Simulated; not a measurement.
# O vacancy in NbInO₄: how the atoms around it move

An O vacancy in NbInO₄, a crystal with space group P2/c: neutral, in a supercell of 47 atoms. The atoms were relaxed with PBEsol.

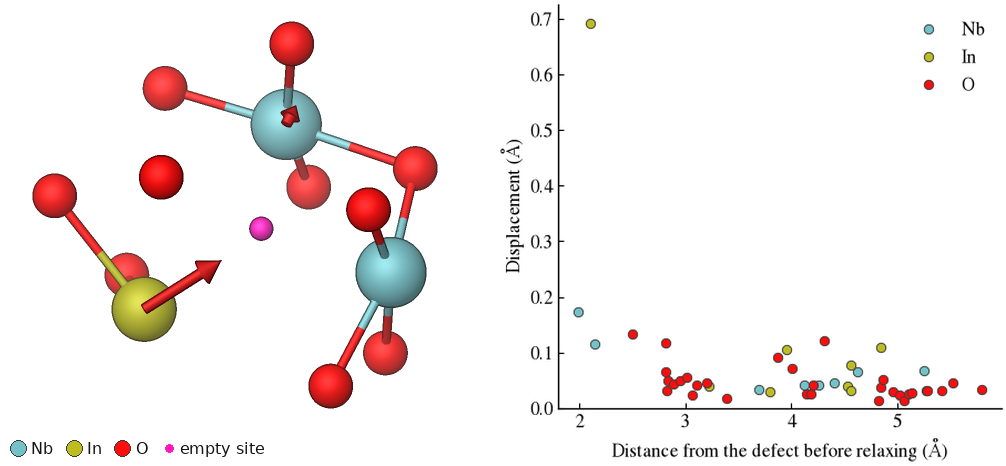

Left: the surroundings of the defect before relaxing, with arrows 2 times as long as the displacements. Right: how far each atom moves.

The nearest neighbours of the empty site are two Nb and one In. Some of them move toward it and others away: Nb from 1.98–2.15 Å to 2.15–2.25 Å; In from 2.11 Å to 1.43 Å. One O from farther out comes as near as that, 2.36 Å away. The largest displacement is 0.69 Å; beyond 4.5 Å, half the shortest distance between a defect and its periodic image, no atom moves by more than 0.11 Å.

Cost of the run (relaxation of atoms, PBEsol, Nb8In8O31, 47 atoms, k-mesh 1×1×1, cutoff 420 eV): 1.8 min of wall time on 2 threads of Arm Neoverse V2, shared host.
